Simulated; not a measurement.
**Al2O3 (R-3c):H_O, thermodynamic levels from a 80-atom cell**

Wanted: the transition levels of a hydrogen on a lattice site in Al2O3 (R-3c), from a cell of 80 host atoms with 1 O taken out and 1 H put in.

Program: an electronic-structure code. Level of theory: place-levels on PBEsol runs: charge-transition levels and formation energies with image-charge correction and potential alignment at the atomic sites. Results are calculated unless marked as measured.

Experimental background.

For Al2O3, alpha (corundum) (high-purity reference sample), “Multi-petahertz electron interference in Cr:Al2O3 solid-state material” (2018, pmc:5906618) quotes earlier work: band gap (optical band gap of host from absorption) 8.7 eV [literature value quoted for a high-purity sample; optical absorption edge, temperature …].

## 1. Starting point

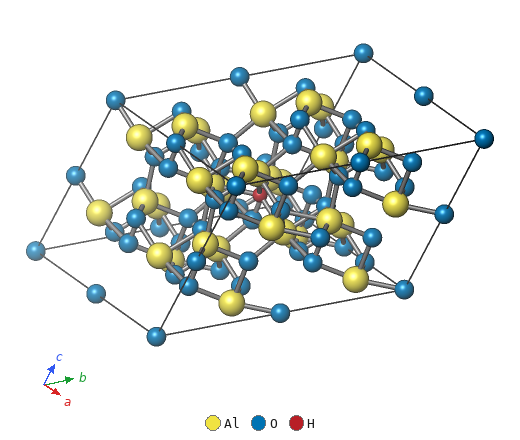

Start, viewed slightly off an axis; aluminium yellow, oxygen blue, hydrogen red. Bonds to atoms that aren't drawn are left out. Some periodic images of atoms are drawn too.

The cell holds 80 atoms: 32 Al, 47 O and 1 H. Cell: a = 10.280 Å, b = 10.280 Å, c = 10.280 Å, α = 55.3°, β = 55.3°, γ = 55.3°. It derives from Al2O3 (space group R-3c). Nearest the centre at fractional (0.625, 0.278, 0.472): H49 at 0.00 Å, Al41 at 1.86 Å, Al2 at 1.86 Å, Al54 at 1.97 Å, Al53 at 1.97 Å, O16 at 2.53 Å, O80 at 2.53 Å, O58 at 2.62 Å.

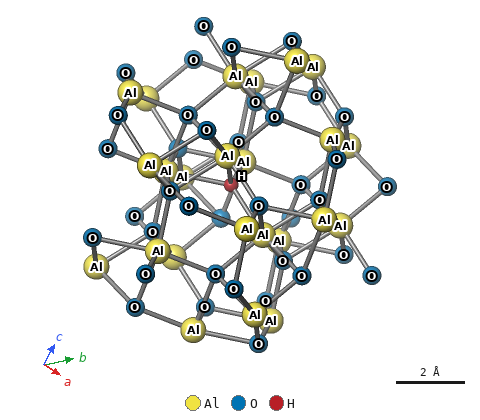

The atoms within 5 Å of the centre.

Known beforehand: the electronic dielectric constant, (3.30, 3.30, 3.26), and the static one, (9.72, 9.72, 11.81), computed on the host (DFPT, PBEsol).

The cell's shortest repeat is 9.5 Å.

## 2. What was run first

Levels follow from differences of total energies between charge states, each relaxed by itself.

Each atom starts 0.05 Å or so off its site in a random direction: a symmetric start keeps its symmetry, and would miss off-centre moves and Jahn–Teller distortions. Forces are taken at one point at (¼, ¼, ¼). The cell holds 1 electron more than the neutral one, with a uniform background that keeps it neutral on the whole.

The sampling was tested on the host first: at the k-points planned (1x1x1 shifted 0.25 0.25 0.25) its energy lies 0.004 eV an atom from the dense-mesh value, under the bound of 0.02 eV set for this test; that bounds the host's error, not the defect's.

One of the inputs; charge, spin and start change from state to state.

Contents of qm1.relax/input.yaml:

```yaml
crystal:
  lattice:
    - [4.77386743, 2.75619364, 8.67653806]
    - [-4.77386743, 2.75619364, 8.67653806]
    - [0.0, -5.51238729, 8.67653806]
  atoms:
    - { symbol: Al, position: [0.32396044, 0.32396044, 0.32396044] }
    - { symbol: Al, position: [0.42603956, 0.42603956, 0.42603956] }
[... 8 atom lines left out ...]
    - { symbol: Al, position: [0.32396044, 0.32396044, 0.82396044] }
[... 4 atom lines left out ...]
    - { symbol: O, position: [0.47207012, 0.125, 0.77792988] }
[... 1 atom line left out ...]
    - { symbol: O, position: [0.375, 0.22207012, 0.52792988] }
[... 1 atom line left out ...]
    - { symbol: O, position: [0.27792988, 0.47207012, 0.625] }
[... 5 atom lines left out ...]
    - { symbol: O, position: [0.47207012, 0.625, 0.27792988] }
[... 14 atom lines left out ...]
    - { symbol: Al, position: [0.82396044, 0.32396044, 0.32396044] }
[... 2 atom lines left out ...]
    - { symbol: Al, position: [0.67603956, 0.17603956, 0.17603956] }
    - { symbol: O, position: [0.72207012, 0.02792988, 0.375] }
    - { symbol: O, position: [0.97207012, 0.125, 0.27792988] }
    - { symbol: O, position: [0.52792988, 0.375, 0.22207012] }
[... 1 atom line left out ...]
    - { symbol: H, position: [0.625, 0.27792988, 0.47207012] }
    - { symbol: O, position: [0.77792988, 0.47207012, 0.125] }
[... 2 atom lines left out ...]
    - { symbol: Al, position: [0.57396044, 0.07396044, 0.57396044] }
    - { symbol: Al, position: [0.67603956, 0.17603956, 0.67603956] }
[... 2 atom lines left out ...]
    - { symbol: O, position: [0.52792988, 0.375, 0.72207012] }
    - { symbol: O, position: [0.875, 0.22207012, 0.52792988] }
[... 3 atom lines left out ...]
    - { symbol: Al, position: [0.92603956, 0.92603956, 0.42603956] }
[... 2 atom lines left out ...]
    - { symbol: O, position: [0.72207012, 0.52792988, 0.375] }
[... 14 atom lines left out ...]
    - { symbol: O, position: [0.77792988, 0.97207012, 0.625] }
  host:
    repeats: [2, 2, 2]
    atoms:
      - { symbol: Al, position: [0.64792089, 0.64792089, 0.64792089] }
      - { symbol: Al, position: [0.85207911, 0.85207911, 0.85207911] }
      # ... 8 more atoms of the perfect host
total_charge: -1
basis:
  ecutwfc: 420
  xc_grid: 2
hamiltonian:
  xc: pbesol
kpoints:
  mp_grid: { grid: [1, 1, 1], shift: [0.25, 0.25, 0.25] }
scf:
  occupations: { method: fixed }
  max_iter: 60
output:
  forces: true
  charged_corrections:
    epsilon: [3.3, 3.3, 3.26]
    static_epsilon: [9.72, 9.72, 11.81]
    defect_position: [0.625, 0.278073, 0.471927]
relax:
  f_tol: 0.02
  max_steps: 80
  random_displacement: { amplitude: 0.05, seed: 3377 }
checkpoint:
  write: "../qm1.relax.run"
  compress: false
  write_wavefunctions: true
  write_every: 100000
```

On the command line:

```sh
dft run input.yaml --threads 8 --pin off --max-ram 22609MiB --backend cpu --events-out ev --progress --plain --runs-dir out
```

The relaxed structure is kept and the sampling changed to a 2×2×2 shifted mesh.

The run of this state that the levels use, under PBEsol:

Contents of qm1.point/input.yaml:

```yaml
crystal:
  checkpoint: "../qm1.relax.run"
  host: checkpoint
total_charge: -1
basis:
  ecutwfc: 420
  xc_grid: 2
hamiltonian:
  xc: pbesol
kpoints:
  mp_grid: { grid: [2, 2, 2], shift: [0.5, 0.5, 0.5] }
scf:
  occupations: { method: fermi_dirac, width: 0.01 }
  max_iter: 60
output:
  forces: true
  eigenvalues: true
  charged_corrections:
    epsilon: [3.3, 3.3, 3.26]
    static_epsilon: [9.72, 9.72, 11.81]
    defect_position: [0.625, 0.278073, 0.471927]
  eigenstates: { localisation: true }
  populations: true
  band_densities: [{ bands: [v1, v1] }, { bands: [c1, c1] }]
  write_density: true
  write_potential: true
  volumetric_format: npy
checkpoint:
  read: "../qm1.relax.run"
  write: "../qm1.point.run"
  compress: false
  write_wavefunctions: false
  write_every: 100000
```

Relaxations under PBEsol at one point at (¼, ¼, ¼); times on 8 threads of Arm Neoverse V2, shared host:

```tsv
charge	moment (μB)	occupations	outcome	steps	largest displacement against the far atoms (Å)	time
−1	0	fixed	converged	14	0.62	75 s
0	1	fixed	converged	8	0.36	83 s
+1	0	fixed	converged	5	0.11	27 s
+2	1	fixed	converged	6	0.11	81 s
```

Single points under PBEsol at a 2×2×2 shifted mesh; times on 8 threads of Arm Neoverse V2, shared host:

```tsv
charge	moment (μB)	occupations	outcome	time
−1	0	fermi-dirac	converged	35 s
0	1	fermi-dirac	converged	86 s
+1	0	fermi-dirac	converged	34 s
+2	1	fermi-dirac	converged	1.7 min
```

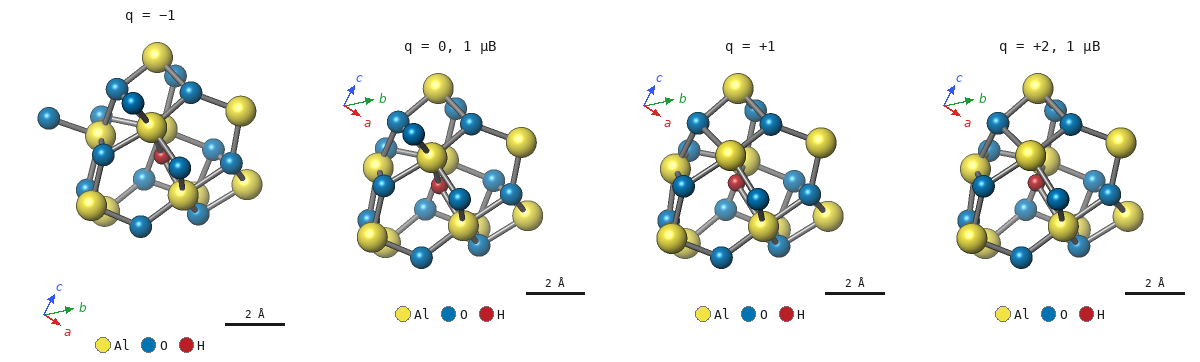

The structures near the centre after relaxation with PBEsol, by charge.

Distances (Å) from H49 to the nearest atoms after relaxation with PBEsol:

```tsv
charge	moment (μB)	1.	2.	3.	4.	5.	6.
−1	0	Al 1.55	Al 1.68	O 2.20	Al 2.31	Al 2.37	O 2.39
0	1	Al 1.68	Al 1.85	Al 2.19	Al 2.25	O 2.39	O 2.42
+1	0	Al 1.92	Al 1.92	Al 2.16	Al 2.16	O 2.56	O 2.56
+2	1	Al 1.91	Al 1.91	Al 2.15	Al 2.15	O 2.56	O 2.56
```

## 3. Placing the levels, PBEsol

A charged cell interacts with its images and the background, and its potential has another zero than the host's. place-levels removes the first by a point-charge model, screened by the static dielectric constant since the ions have relaxed around the charge, and the second by comparing potentials at atoms far from the defect.

The host is a run of the defect-free crystal in the same cutoffs, grids and k-points, so that basis and sampling errors cancel in part in the differences. The host is run in a cell of 10 atoms on a matching mesh. Its band edges are searched through the zone by a band path, so the gap is smaller than, or equal to, that on the mesh. Chemical potentials are energies per atom of O (O2 molecule) and H (H2 molecule), run with the same functional and cutoff.

Contents of levels.point.yaml:

```yaml
host:
  run: host.point.run
states: [qm1.point.run, q0_M1.point.run, qp1.point.run, qp2_M1.point.run]
geometry_from:
  qm1.point.run: qm1.relax.run
  q0_M1.point.run: q0_M1.relax.run
  qp1.point.run: qp1.relax.run
  qp2_M1.point.run: qp2_M1.relax.run
  host.point.run: host.relax.run
chemical_potentials:
  O:
    energy: -558.282649
    dataset: "<sha256 of the dataset>"
  H:
    energy: -15.609288
    dataset: "<sha256 of the dataset>"
epsilon: [3.3, 3.3, 3.26]
static_epsilon: [9.72, 9.72, 11.81]
vertical:
  - { from: qm1.point.run, to: qm1.point_neutral.run }
  - { from: qp1.point.run, to: qp1.point_neutral.run }
  - { from: qp2_M1.point.run, to: qp2_M1.point_neutral.run }
```

On the command line:

```sh
dft place-levels levels.point.yaml -- --threads 8 --pin off --max-ram 22609MiB
```

Numbers of over 12 decimals in the logs are rounded to 6 here.

The program printed:

```text
[... repeated set-up lines and file paths are left out, and long positions are rounded to six places ...]
(+2/+1) 0.000 eV above the valence edge (-0.514 eV without the band-filling correction), 6.030 eV under the conduction edge
(+1/0) 5.760 eV above the valence edge, 0.269 eV under the conduction edge
(0/-1) 5.939 eV above the valence edge, 0.091 eV under the conduction edge
formation energy of charge +2: +2.419 eV with the Fermi level at the valence edge
formation energy of charge +1: +2.419 eV with the Fermi level at the valence edge
formation energy of charge 0: +8.179 eV with the Fermi level at the valence edge
formation energy of charge -1: +14.118 eV with the Fermi level at the valence edge
vertical -1 to 0: no energy, since no alignment is typed
  the change from vertical[0].from (qm1.point.run) to vertical[0].to (qm1.point_neutral.run): by its potential at epsilon [3.3, 3.3, 3.26] it stands at 0.536 0.274 0.488, with an rms radius of about 1.6 Å (1.1 0.8 0.8 Å across the planes of the cell's [...]
vertical +1 to 0: no energy, since no alignment is typed
  the change from vertical[1].from (qp1.point.run) to vertical[1].to (qp1.point_neutral.run): by its potential at epsilon [3.3, 3.3, 3.26] it stands at 0.625 0.282 0.469, with an rms radius of about 3.1 Å (2.1 1.6 1.6 Å across the planes of the cell's [...]
vertical +2 to 0: no energy, since no alignment is typed
  the change from vertical[2].from (qp2_M1.point.run) to vertical[2].to (qp2_M1.point_neutral.run): by its potential at epsilon [3.3, 3.3, 3.26] it stands at 0.621 0.287 0.460, with an rms radius of about 4.1 Å (2.6 2.2 2.2 Å across the planes of the cell's [...]
  edges by pbesol, gap 6.030 eV; the host is sampled to repeats of 19.10 Å
  the defect's cells are sampled to repeats of 19.10 Å, like sampling
  charge +2: -43300.2587 eV with its correction of +0.441 eV, at epsilon [9.72, 9.72, 11.81], aligned at sites: -0.2343 eV, mean over 29 atomic sites at or beyond 4.77 Å from the host's site at [0.6250, 0.2779, 0.4721] by the defect at [0.6250, 0.2781, [...]
  states[3] (qp2_M1.point.run): levels filled in part (TS 0.006 eV): its energy is of no whole electron's
  charge +1: -43293.2328 eV with its correction of +0.116 eV, at epsilon [9.72, 9.72, 11.81], aligned at sites: -0.1118 eV, mean over 29 atomic sites at or beyond 4.77 Å from the host's site at [0.6250, 0.2779, 0.4721] by the defect at [0.6250, 0.2781, [...]
  charge 0: +0.000 eV for its dipole among its images, +0.000 omitted
  charge -1: -43266.4533 eV with its correction of +0.319 eV, at epsilon [9.72, 9.72, 11.81], aligned at sites: -0.0918 eV, mean over 29 atomic sites at or beyond 4.77 Å from the host's site at [0.6250, 0.2779, 0.4721] by the defect at [0.6250, 0.2781, [...]
  of states[3] (qp2_M1.point.run): it parts from the run at its places by a charge that spreads by about 2.6 Å along one vector (1.4 Å or more is wide), by its potential at epsilon [3.3, 3.3, 3.26], taken for that of held ions (one typed too small widens it), [...]
  of states[2] (qp1.point.run): it parts from the run at its places by a charge that spreads by about 2.1 Å along one vector (1.4 Å or more is wide), by its potential at epsilon [3.3, 3.3, 3.26], taken for that of held ions (one typed too small widens it), [...]
  of states[1] (q0_M1.point.run): its displacements don't fall off away from the defect: farther atoms stand 0.014 Å off the host's places. [...]
  of states[0] (qm1.point.run): its displacements don't fall off away from the defect: farther atoms stand 0.026 Å off the host's places. [...]
  of vertical[0].from (qm1.point.run): its displacements don't fall off away from the defect: farther atoms stand 0.026 Å off the host's places. [...]
  of vertical[0].to (qm1.point_neutral.run): its displacements don't fall off away from the defect: farther atoms stand 0.026 Å off the host's places. [...]
  of vertical[1].from (qp1.point.run): it parts from the run at its places by a charge that spreads by about 2.1 Å along one vector (1.4 Å or more is wide), by its potential at epsilon [3.3, 3.3, 3.26], taken for that of held ions (one typed too small widens [...]
  of vertical[1].to (qp1.point_neutral.run): its moments are held at its close (magnetization.spin_locking), by a field of 0.177 eV a Bohr magneton, and its energy and levels are of the state that this holds: a run that lets them go can end lower
  vertical[2].from (qp2_M1.point.run): levels filled in part (TS 0.006 eV): its energy is of no whole electron's
  of vertical[2].from (qp2_M1.point.run): its moments are held at its close (magnetization.spin_locking), by a field of 0.004 eV a Bohr magneton, and its energy and levels are of the state that this holds: a run that lets them go can end lower; [...]
  of vertical[2].to (qp2_M1.point_neutral.run): its moments are held at its close (magnetization.spin_locking), by a field of 0.160 eV a Bohr magneton, and its energy and levels are of the state that this holds: a run that lets them go can end lower
```

Elapsed: 0.42 s, on 8 threads of Arm Neoverse V2, shared host.

Levels between the charges placed, in eV above the valence top:

```tsv
	gap (eV)	(+2/+1)	(+1/0)	(0/−1)
PBEsol	6.03	0.00	5.76	5.94
```

Corrections by state:

```tsv
charge	moment (μB)	image terms and alignment (eV)	band filling (eV)	ε used	over the lowest of its charge, as the program ranks them, band filling apart (eV)
+2	1.0	0.441	-0.514	principal values (9.72, 9.72, 11.81)	0.000
+1	0.0	0.116	-	principal values (9.72, 9.72, 11.81)	0.000
0	1.0	0.000	-	-	0.000
−1	0.0	0.319	-	principal values (9.72, 9.72, 11.81)	0.000
```

The charged structures listed were also run neutral, and place-levels reads from each pair, by the potential or the spins, how wide the charge is by which they differ; that can be the carrier of either run.

```tsv
charge	rms radius (Å)	spread where it is widest against the cell (Å)	wide from (Å)	reading
+2	4.1	2.64	1.36	wide
+1	3.1	2.09	1.36	wide
−1	1.6	1.10	1.36	narrow
```

The neutral runs of these pairs need not share the spin of the lowest neutral state, and very wide values only mean spread over the cell.

From the program's caveats on the states, each cut to its opening words:

- charge +2 (1 μB): it parts from the run at its places by a charge that spreads by about 2.6 Å along one vector (1.4 Å or more is wide), by its potential at epsilon [3.3, 3.3, [...]
- charge +2 (1 μB): a band-filling correction moves a carrier to the host's band edge, which changes its energy by -0.514 eV
- charge +2 (1 μB): its moments are held at its close (magnetization.spin_locking), by a field of 0.004 eV a Bohr magneton, and its energy and levels are of the state that this [...]
- charge +1: it parts from the run at its places by a charge that spreads by about 2.1 Å along one vector (1.4 Å or more is wide), by its potential at epsilon [3.3, 3.3, [...]
- charge 0 (1 μB): its displacements don't fall off away from the defect: farther atoms stand 0.014 Å off the host's places
- charge −1: its displacements don't fall off away from the defect: farther atoms stand 0.026 Å off the host's places

The host's formation energy from the elements is -3.094 eV per atom; it sets how far the chemical potentials can move.

Limit set by the element alone; other compounds of these elements are not counted. Chemical potentials from the elements' reference states: Al 0.00 eV, O -5.16 eV, H 0.00 eV. Formation energy by charge state (Al-rich; gap 6.03 eV):

```tsv
charge	at valence top (eV)	at conduction bottom (eV)	correction included (eV)
+2	-2.74	9.32	-0.07
+1	-2.74	3.29	0.12
0	3.02	3.02	0.00
−1	8.96	2.93	0.32
```

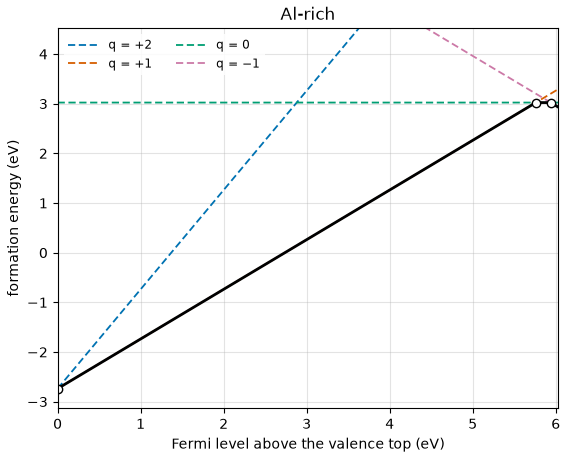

Formation energy against Fermi level; the thick line follows the lowest charge state and circles mark the transition levels.

(Part 1 of 2 ends here.)

[Logs are printed without paths, hosts, clocks, repeated set-up lines and the standing remarks that a program may print on its own settings, such as how far it seeks lower states.]

[Hosts, paths, dates, database ids (printed as entryN), source tags and the programs' standing remarks are cut or masked in the printed files.]

[Where a table of states has a column of steps, it counts the stored structures, which are thinned; the runs took as many ionic steps or more.]

[A defect's name tells the site on which it was built; relaxed atoms can leave that site.]

[For some hosts the program warned that the k-mesh of the response run may be too coarse for force constants and the static dielectric constant; such warnings are not shown here.]
